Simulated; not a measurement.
**CH3FO3: a short trajectory**

What does CH3FO3 do in its first 30 fs with a Nosé-Hoover thermostat, with the temperature set to 1500 K?

Method: r2SCAN/def2-SVP with D3(BJ) with three-body dispersion; program: unnamed code, Gaussian basis.

### Step 1. Structure used throughout

The geometry comes from an earlier relaxation with PBE0-D4 in a triple-zeta def2 set; it is a stationary point, not always the lowest conformer.

SMILES `OC(O)(O)F`, 8 atoms, charge 0, spin multiplicity 1.

Atoms are counted from 1 here; the program's logs count them from 0.

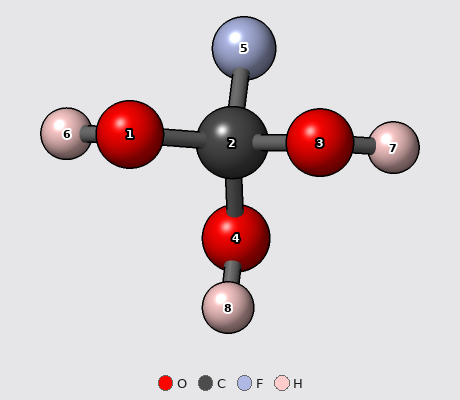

The structure; oxygen red, carbon dark grey, fluorine light blue, hydrogen pink; atoms are numbered from 1 in the order of the file.

### Step 2. The run

Input file in.yaml:

```yaml
crystal:
  periodic: [false, false, false]
  atoms:
    - {symbol: O, position_ang: [-0.739824, 0.924757, 0.670691]}
    - {symbol: C, position_ang: [0.088584, 0.173936, -0.105786]}
    - {symbol: O, position_ang: [1.244300, 0.042164, 0.601237]}
    - {symbol: O, position_ang: [-0.462708, -1.034911, -0.492324]}
    - {symbol: F, position_ang: [0.328027, 0.805624, -1.293413]}
    - {symbol: H, position_ang: [-1.563038, 1.035745, 0.183871]}
    - {symbol: H, position_ang: [1.848393, -0.480852, 0.064096]}
    - {symbol: H, position_ang: [-0.651534, -1.523665, 0.315828]}
basis:
  gaussian: {orbitals: def2-SVP}
hamiltonian: {xc: {name: r2SCAN}, dispersion: d3bjatm}
md: {timestep: 1 fs, n_steps: 30, ensemble: nvt_nose_hoover, temperature: 1500, initial_velocities: maxwell_boltzmann, seed: 530}
```

Command:

```console
> dft run in.yaml --threads 2 --pin off --events-out ev --progress --plain --max-ram 4352MiB
```

What it wrote:

```text
Functional definition: r2SCAN
  name "r2SCAN"
  cite "Furness, Kaplan, Ning, Perdew & Sun, J. Phys. Chem. Lett. 11, 8208 (2020) doi:10.1021/acs.jpclett.0c02405"
  cite "Furness, Kaplan, Ning, Perdew & Sun, J. Phys. Chem. Lett. 11, 9248 (2020) doi:10.1021/acs.jpclett.0c03077"
  parent r2scan
  parameter k0 = 0.174
  parameter k1 = 0.065
  parameter a1 = 4.9479
  exchange = r2scan_x(k0 = k0, k1 = k1, a1 = a1)
  correlation = r2scan_c
909 factors; their error is unknown
mean field evaluation 1: about -9924.4880 eV, gradient 6.8e1 eV
mean field evaluation 2: about -9916.1104 eV, gradient 9.8e1 eV
mean field evaluation 4: about -9931.9702 eV, gradient 2.5e0 eV
mean field evaluation 8: about -9931.9818 eV, gradient 2.4e-2 eV
mean field evaluation 16: about -9931.9381 eV, gradient 3.3e-5 eV
mean field -9931.93808797 eV, -364.9919926234 hartree, gradient 3.3e-5 eV, S^2 0.000000; 0 other end points of the search recorded, 0 dependent functions left out
the calculation of the forces begins
reference -9931.93809389 eV, -364.9919928411 hartree; 21, 21 occupied and 64, 64 virtual orbitals, 909 factors
md step     0: t =     0.00 fs  T =  1500.0 K  F+E_penalty+E_count = -9931.96585380 eV  E_kin = 1.163340 eV  conserved = -9930.80251381 eV  (25 SCF iters)
these checks for a lower state are left out or cut short: starts, cluster_reference, orbital_swaps, neighbouring_geometries, increment
909 factors; their error is unknown
mean field -9931.85527273 eV, -364.9889492195 hartree, gradient 1.3e-5 eV, S^2 0.000000; 0 other end points of the search recorded, 0 dependent functions left out
the calculation of the forces begins
reference -9931.85527873 eV, -364.9889494400 hartree; 21, 21 occupied and 64, 64 virtual orbitals, 909 factors
md step     1: t =     1.00 fs  T =  1402.9 K  F+E_penalty+E_count = -9931.88299824 eV  E_kin = 1.088063 eV  conserved = -9930.79493661 eV  (28 SCF iters, 3 dispersion substeps)
these checks for a lower state are left out or cut short: starts, cluster_reference, orbital_swaps, neighbouring_geometries, increment
909 factors; their error is unknown
mean field -9931.70280216 eV, -364.9833460296 hartree, gradient 1.3e-5 eV, S^2 0.000000; 0 other end points of the search recorded, 0 dependent functions left out
the calculation of the forces begins
reference -9931.70280826 eV, -364.9833462538 hartree; 21, 21 occupied and 64, 64 virtual orbitals, 909 factors
md step     2: t =     2.00 fs  T =  1216.7 K  F+E_penalty+E_count = -9931.73048456 eV  E_kin = 0.943587 eV  conserved = -9930.78691558 eV  (28 SCF iters, 3 dispersion substeps)
[... from here on, the SCF cycles and remarks between the steps are left out ...]
md step     3: t =     3.00 fs  T =  1075.6 K  F+E_penalty+E_count = -9931.62357158 eV  E_kin = 0.834165 eV  conserved = -9930.78947096 eV  (28 SCF iters, 3 dispersion substeps)
md step     4: t =     4.00 fs  T =   957.9 K  F+E_penalty+E_count = -9931.53525331 eV  E_kin = 0.742875 eV  conserved = -9930.79252773 eV  (28 SCF iters, 3 dispersion substeps)
md step     5: t =     5.00 fs  T =   802.4 K  F+E_penalty+E_count = -9931.41474554 eV  E_kin = 0.622317 eV  conserved = -9930.79270123 eV  (29 SCF iters, 3 dispersion substeps)
md step     6: t =     6.00 fs  T =   614.6 K  F+E_penalty+E_count = -9931.26274478 eV  E_kin = 0.476673 eV  conserved = -9930.78649403 eV  (29 SCF iters, 3 dispersion substeps)
md step     7: t =     7.00 fs  T =   505.6 K  F+E_penalty+E_count = -9931.17268443 eV  E_kin = 0.392123 eV  conserved = -9930.78115338 eV  (28 SCF iters, 3 dispersion substeps)
md step     8: t =     8.00 fs  T =   534.6 K  F+E_penalty+E_count = -9931.20544296 eV  E_kin = 0.414652 eV  conserved = -9930.79159477 eV  (29 SCF iters, 3 dispersion substeps)
md step     9: t =     9.00 fs  T =   557.4 K  F+E_penalty+E_count = -9931.22650172 eV  E_kin = 0.432269 eV  conserved = -9930.79531271 eV  (30 SCF iters, 3 dispersion substeps)
md step    10: t =    10.00 fs  T =   513.6 K  F+E_penalty+E_count = -9931.18339859 eV  E_kin = 0.398323 eV  conserved = -9930.78647936 eV  (30 SCF iters, 3 dispersion substeps)
md step    11: t =    11.00 fs  T =   527.3 K  F+E_penalty+E_count = -9931.19237772 eV  E_kin = 0.408976 eV  conserved = -9930.78517296 eV  (29 SCF iters, 3 dispersion substeps)
md step    12: t =    12.00 fs  T =   629.3 K  F+E_penalty+E_count = -9931.27743666 eV  E_kin = 0.488079 eV  conserved = -9930.79159735 eV  (29 SCF iters, 3 dispersion substeps)
md step    13: t =    13.00 fs  T =   716.5 K  F+E_penalty+E_count = -9931.34799214 eV  E_kin = 0.555686 eV  conserved = -9930.79515101 eV  (29 SCF iters, 3 dispersion substeps)
md step    14: t =    14.00 fs  T =   716.9 K  F+E_penalty+E_count = -9931.34606127 eV  E_kin = 0.556021 eV  conserved = -9930.79358908 eV  (30 SCF iters, 3 dispersion substeps)
md step    15: t =    15.00 fs  T =   672.7 K  F+E_penalty+E_count = -9931.30278190 eV  E_kin = 0.521726 eV  conserved = -9930.78534396 eV  (28 SCF iters, 3 dispersion substeps)
md step    16: t =    16.00 fs  T =   703.6 K  F+E_penalty+E_count = -9931.32793638 eV  E_kin = 0.545671 eV  conserved = -9930.78734598 eV  (28 SCF iters, 3 dispersion substeps)
md step    17: t =    17.00 fs  T =   771.4 K  F+E_penalty+E_count = -9931.39013425 eV  E_kin = 0.598303 eV  conserved = -9930.79782332 eV  (27 SCF iters, 3 dispersion substeps)
md step    18: t =    18.00 fs  T =   731.8 K  F+E_penalty+E_count = -9931.35413324 eV  E_kin = 0.567545 eV  conserved = -9930.79356749 eV  (29 SCF iters, 3 dispersion substeps)
md step    19: t =    19.00 fs  T =   644.7 K  F+E_penalty+E_count = -9931.27643529 eV  E_kin = 0.500041 eV  conserved = -9930.78433311 eV  (29 SCF iters, 3 dispersion substeps)
md step    20: t =    20.00 fs  T =   651.1 K  F+E_penalty+E_count = -9931.28372954 eV  E_kin = 0.504962 eV  conserved = -9930.78766960 eV  (29 SCF iters, 3 dispersion substeps)
md step    21: t =    21.00 fs  T =   717.5 K  F+E_penalty+E_count = -9931.33960404 eV  E_kin = 0.556454 eV  conserved = -9930.79313133 eV  (30 SCF iters, 3 dispersion substeps)
md step    22: t =    22.00 fs  T =   744.6 K  F+E_penalty+E_count = -9931.36040281 eV  E_kin = 0.577469 eV  conserved = -9930.79412876 eV  (29 SCF iters, 3 dispersion substeps)
md step    23: t =    23.00 fs  T =   713.4 K  F+E_penalty+E_count = -9931.33042714 eV  E_kin = 0.553263 eV  conserved = -9930.78963020 eV  (29 SCF iters, 3 dispersion substeps)
md step    24: t =    24.00 fs  T =   715.2 K  F+E_penalty+E_count = -9931.32373040 eV  E_kin = 0.554649 eV  conserved = -9930.78285208 eV  (28 SCF iters, 3 dispersion substeps)
md step    25: t =    25.00 fs  T =   835.1 K  F+E_penalty+E_count = -9931.42324460 eV  E_kin = 0.647634 eV  conserved = -9930.79086447 eV  (29 SCF iters, 3 dispersion substeps)
md step    26: t =    26.00 fs  T =   955.4 K  F+E_penalty+E_count = -9931.52124352 eV  E_kin = 0.740932 eV  conserved = -9930.79734380 eV  (30 SCF iters, 3 dispersion substeps)
md step    27: t =    27.00 fs  T =   974.7 K  F+E_penalty+E_count = -9931.52618068 eV  E_kin = 0.755946 eV  conserved = -9930.78924221 eV  (28 SCF iters, 3 dispersion substeps)
md step    28: t =    28.00 fs  T =   996.9 K  F+E_penalty+E_count = -9931.53792319 eV  E_kin = 0.773184 eV  conserved = -9930.78582389 eV  (28 SCF iters, 3 dispersion substeps)
md step    29: t =    29.00 fs  T =  1082.9 K  F+E_penalty+E_count = -9931.60768646 eV  E_kin = 0.839837 eV  conserved = -9930.79118521 eV  (28 SCF iters, 3 dispersion substeps)
these checks for a lower state are left out or cut short: starts, cluster_reference, orbital_swaps, neighbouring_geometries, increment
909 factors; their error is unknown
mean field -9931.63725354 eV, -364.9809371621 hartree, gradient 1.3e-5 eV, S^2 0.000000; 0 other end points of the search recorded, 0 dependent functions left out
the calculation of the forces begins
reference -9931.63725982 eV, -364.9809373928 hartree; 21, 21 occupied and 64, 64 virtual orbitals, 909 factors
909 factors; their error is unknown
mean field evaluation 256: about -9931.6372 eV, gradient 1.2e-1 eV
mean field -9931.63725354 eV, -364.9809371621 hartree, gradient 1.3e-5 eV, S^2 0.000000; 1 other end points of the search recorded, 0 dependent functions left out
the calculation of the forces begins
reference -9931.63725982 eV, -364.9809373928 hartree; 21, 21 occupied and 64, 64 virtual orbitals, 909 factors
md step    30: t =    30.00 fs  T =  1155.8 K  F+E_penalty+E_count = -9931.66493605 eV  E_kin = 0.896371 eV  conserved = -9930.79437752 eV  (26 SCF iters, 3 dispersion substeps)
Total energy: -9931.66494233 eV, -364.9819547064 hartree
Atom 0 at    -0.732675     0.982615     0.631070 Å, force    -1.530768    -0.479734    -0.393574 eV/Å
Atom 1 at     0.059381     0.145986    -0.099203 Å, force     0.554860     0.042555     0.794847 eV/Å
Atom 2 at     1.218786    -0.040821     0.573217 Å, force     2.000169     1.155583    -0.993598 eV/Å
Atom 3 at    -0.490890    -1.031020    -0.428636 Å, force    -1.778284    -1.041889    -0.669623 eV/Å
Atom 4 at     0.360656     0.813256    -1.271302 Å, force     0.032828     0.064456    -0.729177 eV/Å
Atom 5 at    -1.634871     0.898657     0.237873 Å, force     0.702592     0.214596     0.443862 eV/Å
Atom 6 at     1.825873     0.513125    -0.003508 Å, force    -0.345005    -0.945462     1.383551 eV/Å
Atom 7 at    -0.085395    -1.854298    -0.102987 Å, force     0.363608     0.989895     0.163711 eV/Å
Dipole moment:    -0.001920    -0.256473    -0.061274 e Å
```

It took 31 s on 2 threads of Intel Xeon 6975P-C, shared host.

### Step 3. The trajectory

One row in 2; energies are counted from the first frame:

| time (fs) | T (K) | potential (meV) | conserved (meV) | O1–C2 (Å) |
| --- | --- | --- | --- | --- |
| 0.0 | 1500 | 0.0 | 0.00 | 1.361 |
| 2.0 | 1217 | 235.4 | 15.60 | 1.401 |
| 4.0 | 958 | 430.6 | 9.99 | 1.434 |
| 6.0 | 615 | 703.1 | 16.02 | 1.457 |
| 8.0 | 535 | 760.4 | 10.92 | 1.467 |
| 10.0 | 514 | 782.5 | 16.04 | 1.461 |
| 12.0 | 629 | 688.4 | 10.92 | 1.441 |
| 14.0 | 717 | 619.8 | 8.93 | 1.410 |
| 16.0 | 704 | 637.9 | 15.17 | 1.372 |
| 18.0 | 732 | 611.7 | 8.95 | 1.334 |
| 20.0 | 651 | 682.1 | 14.84 | 1.300 |
| 22.0 | 745 | 605.5 | 8.39 | 1.276 |
| 24.0 | 715 | 642.1 | 19.66 | 1.273 |
| 26.0 | 955 | 444.6 | 5.17 | 1.291 |
| 28.0 | 997 | 427.9 | 16.69 | 1.324 |
| 30.0 | 1156 | 300.9 | 8.14 | 1.364 |

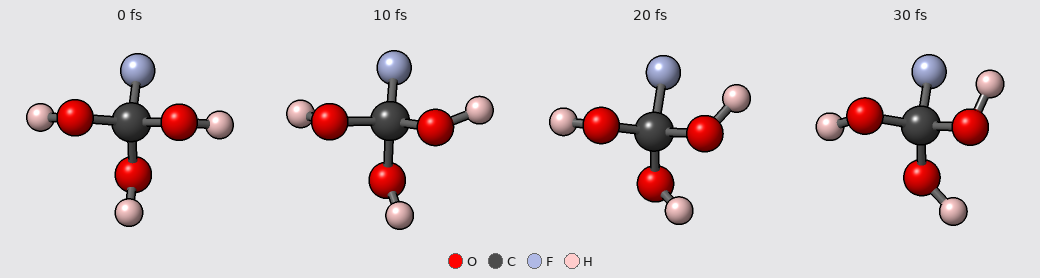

Four frames; sticks are those of the first frame.

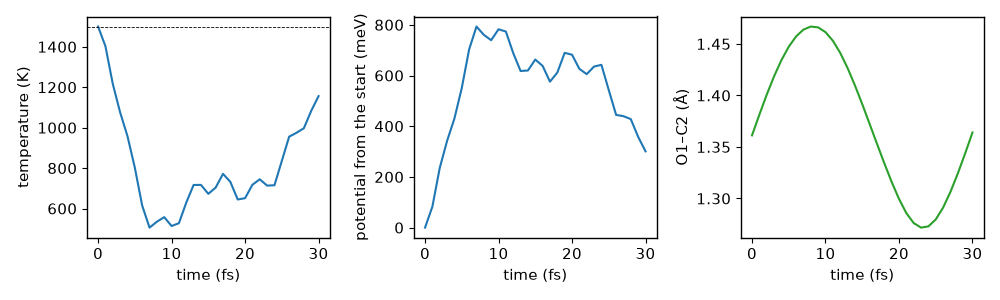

Temperature (the set value dashed), potential energy and the bond that swings most.

Positions (Å) and forces (eV/Å) at 30.0 fs:

```xyz
8

O    -0.733    0.983    0.631   -1.531   -0.480   -0.394
C     0.059    0.146   -0.099    0.555    0.043    0.795
O     1.219   -0.041    0.573    2.000    1.156   -0.994
O    -0.491   -1.031   -0.429   -1.778   -1.042   -0.670
F     0.361    0.813   -1.271    0.033    0.064   -0.729
H    -1.635    0.899    0.238    0.703    0.215    0.444
H     1.826    0.513   -0.004   -0.345   -0.945    1.384
H    -0.085   -1.854   -0.103    0.364    0.990    0.164
```

### Step 4. What came out

| quantity | value |
| --- | --- |
| length | 30 steps of 1.0 fs |
| temperature, first and last frame | 1500, 1156 K |
| temperature, second half | mean 817 K, from 645 to 1156 K |
| swing of the potential | 793 meV |
| largest change of the conserved energy | 21.36 meV |
| range of O1–C2 | 1.272 to 1.467 Å |

The temperature starts at 1500 K and ranges from 506 to 1500 K; in so small a system it swings widely. The conserved energy moves by 21.36 meV, 2.7 % of the potential's swing, so the step is short enough for this stretch. O1–C2 swings most, by 0.20 Å; no bond breaks. A run of 30 fs gives no averages.
